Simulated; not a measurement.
## amorphous 32Ga2O3-68GeO2 (mol %): does DFT keep the structure that the potential made?

How the cell was made: 69 atoms (12 Fe, 13 Ge, 44 O) placed at random at 3.75 g/cm^3, melted at 5000 K for 10 ps at fixed volume with the Morse and Coulomb pair potential with partial charges (Pedone, Malavasi, Menziani, Cormack and Segre, J. Phys. Chem. B 110, 11780 (2006)). Quenched from 5000 K to 300 K at 20 K/ps and fixed volume, held 5 ps, then minimised at fixed cell. Then Fe was replaced by Ga and the cell scaled by 1.006 (the potential has no terms for the new elements, so the cell is a start for a DFT relaxation). It then ran for 0.33 ps of ab initio molecular dynamics with the program (LDA, PAW, plane waves); the last two thirds are averaged (112 frames, mean temperature 390 K). Composition: Ga 17.4, Ge 18.8, O 63.8 atom %, 69 atoms, 3.953 g/cm³.

The question is how far the functional moves the structure, and what X-rays and neutrons would then show.

The step of 1 fs has to resolve the fastest vibration, that of the lightest atoms and stiffest bonds. The volume is fixed, since the run is too short for a cell to find its own. One k-point, Γ, is the usual economy for a cell of this size. A Langevin thermostat samples the right structure once equilibrated, but its friction lowers diffusion.

Contents of input.yaml:

```yaml
crystal:
  lattice:
    - [10.1438, 0.0, 0.0]
    - [0.0, 10.1438, 0.0]
    - [0.0, 0.0, 10.1438]
  atoms:
    - { symbol: Ga, position: [0.37291, 0.11425, 0.3685] }
    - { symbol: Ga, position: [0.43854, 0.61713, 0.29339] }
    - { symbol: Ga, position: [0.62874, 0.93403, 0.39986] }
    - { symbol: Ga, position: [0.47229, 0.7781, 0.60348] }
[... 63 atom lines left out ...]
    - { symbol: O, position: [0.60836, 0.31172, 0.59939] }
    - { symbol: O, position: [0.97171, 0.164, 0.78336] }
kpoints:
  mp_grid: { grid: [1, 1, 1] }
hamiltonian:
  xc: lda
scf:
  occupations: { method: fixed }
output:
  forces: true
md:
  timestep: 1.0
  n_steps: 334
  ensemble: nvt_langevin
  temperature: 400
  initial_velocities: maxwell_boltzmann
  seed: 1615
```

```console
$ dft run input.yaml --threads 4 --pin off --max-ram 8192MiB --backend cpu --events-out ev --progress --plain --runs-dir out
```

```text
Warning: md: disabling space-group detection — thermal motion breaks the input geometry's symmetry, so no spatial operation reduces the k-mesh or symmetrises the density; time reversal is kept, so that k and −k are [...]
Warning: RAYON_NUM_THREADS=4 ignored (pool sized by the plan → 4); use --threads N
Engine: dft, aarch64-unknown-linux-gnu
Pseudopotential: Ga, paw, valence charge 13, recommended cutoff 420 eV (normal), Ga.paw
Pseudopotential: Ge, paw, valence charge 14, recommended cutoff 420 eV (normal), Ge.paw
Pseudopotential: O, paw, valence charge 6, recommended cutoff 420 eV (normal), O.paw
Functional definition: SPW92
Crystal: 69 atoms, lattice volume = 1043.763 Å³
Basis set: ecut = 420 eV, 20341 PW (Γ)
Bands: 370, of which v1, the nominal top of the filled ones, is band 301 counted from 1 (300 counted from 0)
k-points: 1
[... other set-up lines, SCF lines and steps between those shown are left out ...]
md step     0: t =     0.00 fs  T =   394.2 K  F+E_penalty+E_count = -123712.05582272 eV  E_kin = 3.515872 eV  (10 SCF iters)
md step    33: t =    33.00 fs  T =   441.4 K  F+E_penalty+E_count = -123712.41556259 eV  E_kin = 3.936725 eV  (6 SCF iters)
md step    66: t =    66.00 fs  T =   557.4 K  F+E_penalty+E_count = -123712.98553700 eV  E_kin = 4.970973 eV  (6 SCF iters)
md step    99: t =    99.00 fs  T =   405.1 K  F+E_penalty+E_count = -123711.99577807 eV  E_kin = 3.613401 eV  (6 SCF iters)
md step   132: t =   132.00 fs  T =   412.1 K  F+E_penalty+E_count = -123712.90457221 eV  E_kin = 3.675931 eV  (6 SCF iters)
md step   165: t =   165.00 fs  T =   372.2 K  F+E_penalty+E_count = -123713.03222271 eV  E_kin = 3.319716 eV  (6 SCF iters)
md step   198: t =   198.00 fs  T =   394.7 K  F+E_penalty+E_count = -123713.54586085 eV  E_kin = 3.520214 eV  (6 SCF iters)
md step   231: t =   231.00 fs  T =   424.4 K  F+E_penalty+E_count = -123713.82973768 eV  E_kin = 3.784909 eV  (6 SCF iters)
md step   264: t =   264.00 fs  T =   328.0 K  F+E_penalty+E_count = -123713.50283357 eV  E_kin = 2.925174 eV  (5 SCF iters)
md step   297: t =   297.00 fs  T =   348.0 K  F+E_penalty+E_count = -123713.00510340 eV  E_kin = 3.103494 eV  (6 SCF iters)
md step   330: t =   330.00 fs  T =   394.7 K  F+E_penalty+E_count = -123713.37385595 eV  E_kin = 3.520216 eV  (9 SCF iters)
md step   334: t =   334.00 fs  T =   377.1 K  F+E_penalty+E_count = -123713.28219353 eV  E_kin = 3.363517 eV  (9 SCF iters)
[... last step's energies and forces left out ...]
--- MD trajectory: 334 steps, t = 0.0 → 334.0 fs ---
  final state: T = 377.1 K   F+E_penalty+E_count = -123713.28219353 eV   E_kin = 3.363517 eV
```

Time and hardware: 33 min on 4 threads of Arm Neoverse V2, on a shared host, peak memory 1.4 GiB.

S(Q) is the Faber–Ziman total, Σ ci cj fi fj (Sij − 1)/⟨f⟩² + 1. Below 4 Å⁻¹ the partials are summed on the cell's own reciprocal vectors (from 0.62 Å⁻¹) and folded with a Gaussian of σ = 0.14 Å⁻¹; above it they are transforms of g(r) out to 6.9 Å, tapered over the last 40 %. The fold lowers sharp peaks, and with so few vectors their positions are good to about 0.1 Å⁻¹. X-rays take neutral-atom form factors, neutrons coherent lengths (Ga 7.288, Ge 8.185, O 5.8037 fm). G(r) = 4πrρ₀[g(r) − 1] carries the resolution of a Lorch-windowed transform up to 20 Å⁻¹. The patterns are simulated, not measured. The cell is small: beyond half the box only the part of each shell inside it is counted, and low-Q values rest on few vectors.

```csv
pair,counted to (Å),"mean distance, DFT (Å)","neighbours, DFT"
Ge–O,2.26,1.78,4.08
Ga–O,2.42,1.95,4.67
O–O,3.72,3.02,9.61
Ge–Ge,3.70,3.28,2.31
Ga–Ge,3.96,3.37,3.42
```

Neighbours are of the second element around the first, counted to the first minimum of the DFT pair function.

```
Q (Å⁻¹)  X-ray  neutron
    1.0  -0.04     0.34
    1.3   0.27     0.55
    1.6   0.76     0.86
    1.9   0.90     0.86
    2.2   1.05     0.64
    2.5   1.21     0.68
    2.8   0.54     0.68
    3.1   0.49     0.80
    3.4   0.75     0.92
    3.7   0.97     0.96
    4.0   1.26     1.11
    4.3   1.51     1.39
    4.6   1.48     1.50
    4.9   1.11     1.29
    5.2   0.73     0.95
    5.5   0.67     0.75
    5.8   0.87     0.73
    6.1   1.03     0.77
    6.4   1.00     0.82
    6.7   0.93     0.93
    7.0   0.95     1.07
    7.3   1.03     1.17
    7.6   1.10     1.18
    7.9   1.14     1.13
    8.2   1.12     1.06
    8.5   1.01     0.99
    8.8   0.92     0.95
    9.1   0.92     0.93
    9.4   0.96     0.93
    9.7   0.95     0.92
   10.0   0.95     0.93
   10.3   1.00     0.97
   10.6   1.03     1.02
   10.9   1.02     1.05
   11.2   1.02     1.06
   11.5   1.07     1.08
   11.8   1.08     1.08
```

Maxima of G(r), r in Å (Å⁻²): X-ray: 1.81 (2.18), 3.32 (2.31), 4.34 (0.71), 5.50 (0.87), 6.12 (0.38); neutron: 1.81 (3.36), 2.90 (0.84), 4.39 (0.93), 5.48 (0.26).

Bonded neighbours (only these pairs count: cutoffs Ga–O 2.42 Å, Ge–O 2.26 Å): Ga: 4 49 %, 5 34 %, 6 17 %; Ge: 4 92 %, 5 7.7 %; O: 2 61 %, 3 30 %, 4 8.9 %. For Ga–O g doesn't fall to zero at the cutoff, so those shares hang on where it is put. Bridging oxygens per network former of four or fewer bonds: Ge: Q1 25 %, Q2 33 %, Q3 33 %, Q4 8.3 %. Oxygen by network formers bound (Si, B, P, Ge and Al count): none 14 %, one 52 %, two 34 %. O–Ge–O peak at 110°, Ge–O–Ge peak at 134° and O–Ga–O peak at 82°. These counts come from 15 frames.

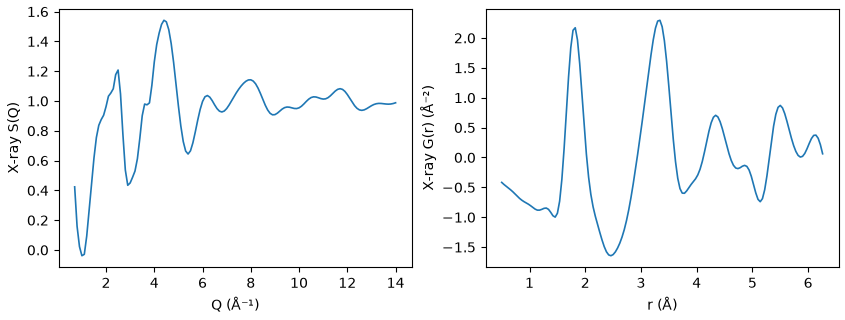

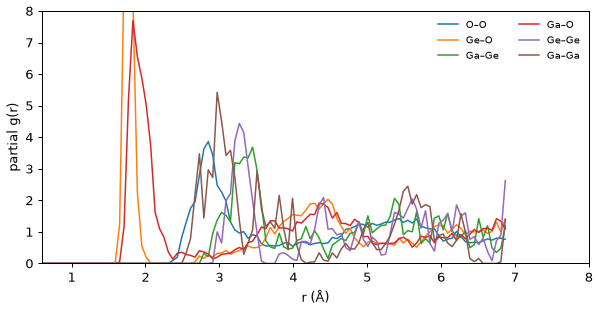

**Reading.** Anions around each cation, with the position of the first peak: Ga 4.7 (Ga–O 1.84 Å, to 2.42 Å) and Ge 4.1 (Ge–O 1.77 Å, to 2.26 Å). The weights that differ most between the probes (X-ray, neutron): O–O 0.10 and 0.32, Ga–Ge 0.24 and 0.09 and Ge–Ge 0.13 and 0.06. So short a run can't rebuild the bonding pattern of the start.

[Logs are printed without paths, hosts, clocks, repeated set-up lines and the standing remarks that a program may print on its own settings, such as how far it seeks lower states.]
